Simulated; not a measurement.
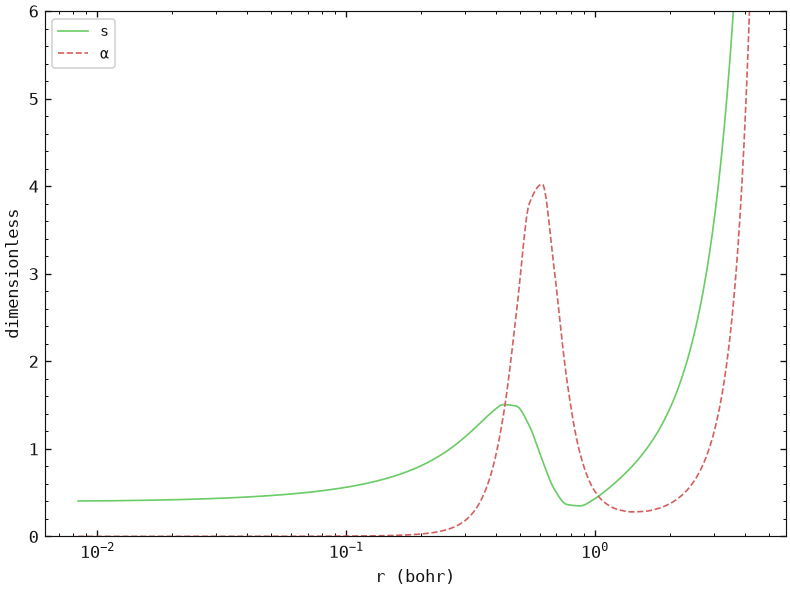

The C⁺ ion in the configuration [He] 2s2 2p1 (high spin). Level of theory: scalar-relativistic Kohn-Sham, LDA (Slater exchange, Perdew-Zunger correlation), spin-polarised, spherical densities, finite nucleus. Computed with the in-house radial solver.

```
Z 6
configuration [He] 2s2 2p1 3s0 3p0 3d0
relativity scalar-relativistic
functional lda,pz
spin polarised
nucleus finite rms 2.4702 fm
c 137.035999084
```

Launched within a batch that task.json describes:
```bash
python run_ks.py task.json out
```

The plot shows the reduced density gradient s and the kinetic indicator α = (τ − τW)/τunif, the ingredients of GGAs and meta-GGAs.

> What does the plot show?

s starts near 0.41 at the inner end, has a maximum between the shells at r = 0.43 bohr (1.51), and grows in the tail, to 10.7 at 4.3 bohr (off the top of the plot). α peaks at r = 0.61 bohr (4.0), where shells overlap, and is small where one s orbital dominates. In the tail α rises again, to 6.9 at the end, as it does where the highest occupied level has l > 0.

The run behind this took 0.1 s of wall time on one thread (processor not recorded).
